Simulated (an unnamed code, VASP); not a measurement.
# KMgF3: VASP beside the unnamed code

Aim: how closely do two programs agree when they are given the same cell, functional and k mesh? The cell is taken from a series of runs on this material, whose earlier steps may have relaxed or scaled it; both programs get it as it stands.

Calculated with the unnamed code; plane waves, with VASP 6.6.1 beside it; single point at PBEsol.

### 1. Set-up

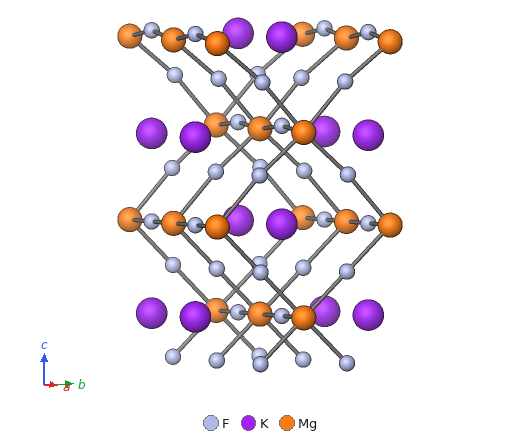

Start, viewed from the side, with the c axis up; fluorine light blue, potassium purple, magnesium orange. 2×1×1 cells are drawn. Some periodic images of atoms are drawn too.

The cell holds 20 atoms: 12 F, 4 K and 4 Mg. Cell: a = 3.986 Å, b = 5.637 Å, c = 24.865 Å, α = 90.0°, β = 90.0°, γ = 90.0°. It derives from KMgF3. The (1 1 0) slab of KMgF3, cut from the database cell (so at first; earlier steps may have moved the atoms). Vacuum lies along c.

### 2. The unnamed code: single point, PBEsol

The unnamed code runs on its default PAW (the set named soft_2) files.

A single point gives forces, pressure and levels at one fixed geometry, so differences don't come from the geometry; what else differs is listed under the comparison.

input.yaml reads:

```yaml
crystal:
  lattice:
    - [3.9859, 0.0, 0.0]
    - [0.0, 5.63691384, 0.0]
    - [0.0, 0.0, 24.86459922]
  atoms:
    - { symbol: F, position: [0.0, 0.75, 0.30163366] }
    - { symbol: F, position: [0.0, 0.25, 0.30163366] }
    - { symbol: F, position: [0.5, 0.5, 0.35830976] }
    - { symbol: F, position: [0.0, 0.25, 0.41498585] }
    - { symbol: F, position: [0.0, 0.75, 0.41498585] }
    - { symbol: F, position: [0.5, 0.0, 0.47166195] }
    - { symbol: F, position: [0.0, 0.75537729, 0.53483417] }
    - { symbol: F, position: [0.0, 0.24462271, 0.53483417] }
    - { symbol: F, position: [0.5, 0.5, 0.59321117] }
    - { symbol: F, position: [0.0, 0.26059851, 0.64969897] }
    - { symbol: F, position: [0.0, 0.73940149, 0.64969897] }
    - { symbol: F, position: [0.5, 0.0, 0.70786625] }
    - { symbol: K, position: [0.5, 0.0, 0.35830976] }
    - { symbol: K, position: [0.5, 0.5, 0.47166195] }
    - { symbol: K, position: [0.5, 0.0, 0.58043409] }
    - { symbol: K, position: [0.5, 0.5, 0.7028257] }
    - { symbol: Mg, position: [0.0, 0.5, 0.35830976] }
    - { symbol: Mg, position: [0.0, 0.0, 0.47166195] }
    - { symbol: Mg, position: [0.0, 0.5, 0.58732468] }
    - { symbol: Mg, position: [0.0, 0.0, 0.6982374] }
hamiltonian:
  xc: pbesol
  pseudopotentials: { kind: paw }
kpoints:
  mp_grid: { grid: [4, 3, 1] }
scf:
  occupations: { method: gaussian, width: 0.05 }
  n_extra_bands: 9
efield:
  axis: 3
  dipole_correction: true
  ramp_width: 0.04
output:
  forces: true
  eigenvalues: true
```

Run with:

```sh
dft run input.yaml --threads 8 --pin off --max-ram 18432MiB --backend cpu --events-out ev --progress --plain --runs-dir out
```

Numbers of over 12 decimals in the logs are rounded to 6 here.

The program printed:

```text
scf.n_extra_bands = 9 over 80 filled bands (N_el = 160.0): the run solves 89 bands
Engine: dft, aarch64-unknown-linux-gnu
Pseudopotentials: kind: paw
Pseudopotential: F, paw, valence charge 7, recommended cutoff 420 eV (normal), F.paw
Pseudopotential: K, paw, valence charge 9, recommended cutoff 420 eV (normal), K.paw
Pseudopotential: Mg, paw, valence charge 10, recommended cutoff 420 eV (normal), Mg.paw
Functional definition: PBEsol
  exchange = pbesol_x
  correlation = pbesol_c
Crystal: 20 atoms, lattice volume = 558.662 Å³
Basis set: ecut = 420 eV, 10981 PW (Γ), exchange–correlation on 54×80×360 points (8 copies of the dense FFT grid, shifted against one another)
Bands: 89, of which v1, the nominal top of the filled ones, is band 80 counted from 1 (79 counted from 0)
Symmetry: 4 space group operations
Space group: Pmm2 (ITA 25), of the structure as read, at distance tolerance 8.2e-5 Å
k-points: 6 of 12
Non-local potential: F, projectors of the file, l = 0: 2, l = 1: 2, l = 2: 1
Non-local potential: K, projectors of the file, l = 0: 3, l = 1: 2, l = 2: 2
Non-local potential: Mg, projectors of the file, l = 0: 3, l = 1: 2, l = 2: 1
PAW form: soft (Blöchl's): semilocal exchange-correlation on the pseudo side does not see the compensation charge
PAW frozen core: F, regenerated for the run's functional, and the local potential with it (the file was generated under x = pbe(κ = 0.804, μ = 0.219515), c = pbe(β = 0.066725))
PAW frozen core: K, regenerated for the run's functional, and the local potential with it (the file was generated under x = pbe(κ = 0.804, μ = 0.219515), c = pbe(β = 0.066725))
PAW frozen core: Mg, regenerated for the run's functional, and the local potential with it (the file was generated under x = pbe(κ = 0.804, μ = 0.219515), c = pbe(β = 0.066725))
PAW one-centre angular grid: F, 110 points (default); XC on 64 Gauss nodes
PAW one-centre angular grid: K, 110 points (default); XC on 64 Gauss nodes
PAW one-centre angular grid: Mg, 110 points (default); XC on 64 Gauss nodes
Initial density: superposition of atomic densities (neutral atoms: chi_scale 0, normalization atom), corrected by the library's trained network
Initial wavefunctions: pseudopotential atomic-orbital guess
Functional: x = pbesol(κ = 0.804, μ = 0.123457), c = pbesol(β = 0.046)
SCF iter   1: F=—  HF=-23342.764911 eV  |F-HF|=—  |Δ(HF+E_count)|=         —  Δρ=1.42e-2  dr2=7.46e0  ethr=1.77e-3  p=0.792 e·Å  D=2.56e-1 V/Å  ΔV_dip=-6.38 eV  dr2_dipole=6.24e0  V_vac-E_F(+/−)=3.60/9.98 eV  ⟨swp⟩=9.5  Hψ=2759  notcnv=0  defer=7
efield: sawtooth ramp at fractional position 0.9847 (placed from the atoms, in the widest stretch of the axis that holds none; the zero of the levels goes with the place), width 0.0400; the density the first Hamiltonian is built on has a dipole p = 0.792 e·Å; the dipole correction subtracts the counter field D = 2.56e-1 V/Å, which shifts the + side's vacuum level by -6.38 eV against the − side's; the planar-averaged density in the ramp window peaks in size at 4.1e-5 e/Å³
preconditioner: auto → LDOS  [insulator: Δε(μ)=0.173 eV  Ē_g=12.070 eV  σ=0.050 eV  W_gap=0.66  n_scr=108 (ndim 8)  ℏωp=16.2 eV  f_vac=0.503  D(μ)=5.88/eV (n_scr^D=24)  ε∞_Penn≈2.8  β→1.0]
SCF iter   2: F=—  HF=-23345.759689 eV  |F-HF|=—  |Δ(HF+E_count)|=    2.99e0  Δρ=7.34e-2  dr2=1.76e2  ethr=1.77e-3  p=1.218 e·Å  D=3.94e-1 V/Å  ΔV_dip=-9.81 eV  dr2_dipole=1.49e2  V_vac-E_F(+/−)=0.71/10.52 eV  ⟨swp⟩=3.0  Hψ=922  notcnv=0  defer=17  recentre
SCF iter   3: F=—  HF=-23342.600543 eV  |F-HF|=—  |Δ(HF+E_count)|=    3.16e0  Δρ=8.09e-3  dr2=5.93e-1  ethr=1.77e-3  p=0.823 e·Å  D=2.67e-1 V/Å  ΔV_dip=-6.63 eV  dr2_dipole=4.72e-1  V_vac-E_F(+/−)=3.40/10.03 eV  ⟨swp⟩=2.3  Hψ=891  notcnv=0  defer=17
SCF iter   4: F=—  HF=-23342.551139 eV  |F-HF|=—  |Δ(HF+E_count)|=   4.94e-2  Δρ=7.04e-3  dr2=1.07e-1  ethr=3.70e-4  p=0.864 e·Å  D=2.80e-1 V/Å  ΔV_dip=-6.96 eV  dr2_dipole=4.97e-2  V_vac-E_F(+/−)=3.35/10.31 eV  ⟨swp⟩=2.2  Hψ=674  notcnv=0  defer=20
SCF iter   5: F=—  HF=-23342.552376 eV  |F-HF|=—  |Δ(HF+E_count)|=   1.24e-3  Δρ=4.46e-3  dr2=3.90e-1  ethr=6.72e-5  p=0.900 e·Å  D=2.92e-1 V/Å  ΔV_dip=-7.25 eV  dr2_dipole=2.84e-1  V_vac-E_F(+/−)=3.20/10.45 eV  ⟨swp⟩=2.0  Hψ=588  notcnv=0  defer=20  recentre
SCF iter   6: F=—  HF=-23342.544747 eV  |F-HF|=—  |Δ(HF+E_count)|=   7.63e-3  Δρ=4.42e-3  dr2=3.18e-1  ethr=6.72e-5  p=0.900 e·Å  D=2.91e-1 V/Å  ΔV_dip=-7.25 eV  dr2_dipole=2.34e-1  V_vac-E_F(+/−)=3.19/10.44 eV  ⟨swp⟩=2.0  Hψ=564  notcnv=0  defer=20
SCF iter   7: F=—  HF=-23342.537949 eV  |F-HF|=—  |Δ(HF+E_count)|=   6.80e-3  Δρ=3.39e-3  dr2=1.90e-1  ethr=6.72e-5  p=0.904 e·Å  D=2.93e-1 V/Å  ΔV_dip=-7.28 eV  dr2_dipole=1.46e-1  V_vac-E_F(+/−)=3.17/10.45 eV  ⟨swp⟩=1.8  Hψ=638  notcnv=0  defer=20
[...]
SCF iter  10: F=—  HF=-23342.531072 eV  |F-HF|=—  |Δ(HF+E_count)|=   4.78e-4  Δρ=1.90e-3  dr2=1.29e-1  ethr=3.13e-5  p=0.893 e·Å  D=2.89e-1 V/Å  ΔV_dip=-7.19 eV  dr2_dipole=1.07e-1  V_vac-E_F(+/−)=3.24/10.43 eV  ⟨swp⟩=1.3  Hψ=516  notcnv=0  defer=20  recentre
SCF iter  11: F=—  HF=-23342.531278 eV  |F-HF|=—  |Δ(HF+E_count)|=   2.06e-4  Δρ=1.55e-3  dr2=3.32e-2  ethr=3.13e-5  p=0.899 e·Å  D=2.91e-1 V/Å  ΔV_dip=-7.24 eV  dr2_dipole=2.47e-2  V_vac-E_F(+/−)=3.21/10.44 eV  ⟨swp⟩=1.2  Hψ=515  notcnv=0  defer=20
SCF iter  12: F=—  HF=-23342.530314 eV  |F-HF|=—  |Δ(HF+E_count)|=   9.64e-4  Δρ=7.88e-4  dr2=1.48e-2  ethr=2.07e-5  p=0.898 e·Å  D=2.91e-1 V/Å  ΔV_dip=-7.23 eV  dr2_dipole=1.16e-2  V_vac-E_F(+/−)=3.21/10.44 eV  ⟨swp⟩=1.2  Hψ=603  notcnv=0  defer=20
SCF iter  13: F=—  HF=-23342.530244 eV  |F-HF|=—  |Δ(HF+E_count)|=   7.01e-5  Δρ=6.22e-4  dr2=9.23e-3  ethr=9.23e-6  p=0.897 e·Å  D=2.91e-1 V/Å  ΔV_dip=-7.23 eV  dr2_dipole=7.21e-3  V_vac-E_F(+/−)=3.21/10.44 eV  ⟨swp⟩=1.2  Hψ=538  notcnv=0  defer=20
SCF iter  14: F=—  HF=-23342.530122 eV  |F-HF|=—  |Δ(HF+E_count)|=   1.22e-4  Δρ=1.65e-4  dr2=2.85e-4  ethr=5.77e-6  p=0.896 e·Å  D=2.90e-1 V/Å  ΔV_dip=-7.22 eV  dr2_dipole=2.23e-4  V_vac-E_F(+/−)=3.21/10.43 eV  ⟨swp⟩=1.5  Hψ=518  notcnv=0  defer=20
SCF iter  15: F=—  HF=-23342.530124 eV  |F-HF|=—  |Δ(HF+E_count)|=   2.33e-6  Δρ=1.03e-4  dr2=9.35e-5  ethr=1.78e-7  p=0.897 e·Å  D=2.91e-1 V/Å  ΔV_dip=-7.22 eV  dr2_dipole=6.34e-5  V_vac-E_F(+/−)=3.21/10.43 eV  ⟨swp⟩=2.0  Hψ=662  notcnv=0  defer=20
SCF iter  16: F=—  HF=-23342.530004 eV  |F-HF|=—  |Δ(HF+E_count)|=   1.20e-4  Δρ=3.66e-5  dr2=7.18e-6  ethr=5.84e-8  p=0.897 e·Å  D=2.90e-1 V/Å  ΔV_dip=-7.22 eV  dr2_dipole=4.56e-6  V_vac-E_F(+/−)=3.21/10.43 eV  ⟨swp⟩=2.3  Hψ=917  notcnv=0  defer=20
SCF iter  17: F=—  HF=-23342.530005 eV  |F-HF|=—  |Δ(HF+E_count)|=   8.58e-7  Δρ=1.14e-5  dr2=5.78e-7  ethr=4.49e-9  p=0.897 e·Å  D=2.90e-1 V/Å  ΔV_dip=-7.22 eV  dr2_dipole=2.74e-7  V_vac-E_F(+/−)=3.21/10.43 eV  ⟨swp⟩=2.0  Hψ=681  notcnv=0  defer=20
SCF iter  18: F=—  HF=-23342.530005 eV  |F-HF|=—  |Δ(HF+E_count)|=   4.69e-7  Δρ=6.85e-6  dr2=3.12e-7  ethr=3.62e-10  p=0.897 e·Å  D=2.91e-1 V/Å  ΔV_dip=-7.22 eV  dr2_dipole=1.35e-7  V_vac-E_F(+/−)=3.21/10.43 eV  ⟨swp⟩=2.0  Hψ=802  notcnv=0  defer=20
SCF iter  19: F=—  HF=-23342.530006 eV  |F-HF|=—  |Δ(HF+E_count)|=   6.95e-8  Δρ=5.50e-6  dr2=2.56e-7  ethr=1.95e-10  p=0.897 e·Å  D=2.91e-1 V/Å  ΔV_dip=-7.22 eV  dr2_dipole=1.46e-7  V_vac-E_F(+/−)=3.21/10.43 eV  ⟨swp⟩=1.8  Hψ=567  notcnv=0  defer=20
SCF iter  20: F=-23342.530006 eV  HF=-23342.530006 eV  |F-HF|=2.09e-8  |Δ(HF+E_count)|=   1.43e-7  Δρ=1.95e-6  dr2=1.97e-8  ethr=6.25e-11  p=0.897 e·Å  D=2.91e-1 V/Å  ΔV_dip=-7.22 eV  dr2_dipole=1.49e-9  V_vac-E_F(+/−)=3.21/10.43 eV  ⟨swp⟩=13.2  Hψ=2659  notcnv=0
SCF 1 converged in 20 iterations: F = -23342.530006 eV  dr2 = 1.97e-8
  greatest PAW one-centre occupation: 1.000 electrons in one spin orbital (limit 2), on the Mg atom at site 16 (counted from 0), in its partial waves of l = 0
SCF converged after 20 iterations
Free energy (F): -23342.530006 eV
Harris-Foulkes:  -23342.530006 eV  (|F-HF|=2.09e-8)
Internal energy: -23342.518183 eV  (E = F + TS)
E sigma→0 (E₀):  -23342.524094 eV
Entropy (-TS):   -0.011822 eV (-0.591 meV/atom)
Fermi energy:    -0.795702 eV
Dipole field:    D = 0.290473 V/Å  (p = 0.896794 e·Å, saw-weighted, corrected)
Work function:   Φ+ = 3.2114 eV   Φ− = 10.4341 eV
Levels:          The Fermi level and band energies are counted from a zero that moves with the ramp; work functions are not
--- Per-component energies (eV) ---
  E_band       = -3136.491715
  E_kinetic    = 3803.617129
  E_local      = -140641.750474  (includes V_loc(G=0)·N_el)
  E_nonlocal   = 1322.707817
  E_hartree    = 67712.627482
  E_xc         = -1598.022372
  E_vxc        = -2028.053817  (∫ρ·V_xc dr)
  E_paw        = -6494.685816  (= ΣΔE_a)
  E_vpaw       = -1011.706021  (= ΣTr[D̂ρ^β])
  E_aug_tail   = 0.024383  (compensation charges beyond the density's cutoff)
  E_efield     = 0.130247  (sawtooth field / dipole correction)
  E_vefield    = -6.585767  (∫n·V_field dr)
  E_ewald      = 52551.657119
  E_core_change = 1.176301  (= ΣΔE_core)
  E_smearing   = -0.011822  (= −TS)
  E_closure    = -0.000000  (closes the sum)
  Σ components = -23342.530006   (vs F -23342.530006, Δ=0.00e0)
--- Forces (eV/Å), atoms counted from 1 ---
  atom   1  F     -0.00000000    -0.02554324     0.66133091
  atom   2  F     -0.00000000     0.02554324     0.66133091
  atom   3  F     -0.00000000     0.00000000     1.12189617
  atom   4  F     -0.00000000    -0.21891447     1.26893098
  atom   5  F     -0.00000000     0.21891447     1.26893098
  atom   6  F     -0.00000000     0.00000000     0.83588562
  atom   7  F     -0.00000000     0.05925913     0.01042046
  atom   8  F      0.00000000    -0.05925913     0.01042046
  atom   9  F     -0.00000000    -0.00000000     0.03297008
  atom  10  F     -0.00000000     0.01262926     0.03181127
  atom  11  F     -0.00000000    -0.01262926     0.03181127
  atom  12  F     -0.00000000     0.00000000     0.02711386
  atom  13  K      0.00000000     0.00000000    -1.42281493
  atom  14  K      0.00000000     0.00000000    -0.94579660
  atom  15  K      0.00000000    -0.00000000    -0.10226716
  atom  16  K      0.00000000     0.00000000    -0.11393681
  atom  17  Mg     0.00000000     0.00000000    -2.04703900
  atom  18  Mg     0.00000000    -0.00000000    -1.36069210
  atom  19  Mg     0.00000000     0.00000000    -0.01012602
  atom  20  Mg    -0.00000000     0.00000000     0.03972672
  max |Σ_I F_I| component: 9.29e-5 eV/Å
--- Band table (eV; the first three rows and the last of 6) ---
  k-point 0: bands = [... 76 lower, -1.3904, -1.0736, -0.9729, -0.8919, -0.7264, 1.4538, 2.3669, 2.5666, ... 5 higher]
  k-point 1: bands = [... 76 lower, -1.2171, -1.0419, -0.9672, -0.8978, -0.8833, 0.6711, 2.0720, 2.9490, ... 5 higher]
  k-point 2: bands = [... 76 lower, -1.1591, -1.0325, -0.8393, -0.8093, -0.7360, 2.1296, 2.4697, 2.7945, ... 5 higher]
  k-point 5: bands = [... 76 lower, -1.1921, -1.0511, -0.9785, -0.8757, 0.4492, 1.5228, 2.6093, 3.8164, ... 5 higher]
```

Elapsed: 13 s, on 8 threads of Arm Neoverse N1, shared host; peak memory 1.5 GiB.

(Part 1 of 2 ends here.)

[Lines on the potential files, build, host, timing and source positions are cut from VASP's logs without a mark.]

[Logs are printed without paths, hosts, clocks, repeated set-up lines and the standing remarks that a program may print on its own settings, such as how far it seeks lower states.]

[Hosts, paths, dates, database ids (printed as entryN), source tags and the programs' standing remarks are cut or masked in the printed files.]
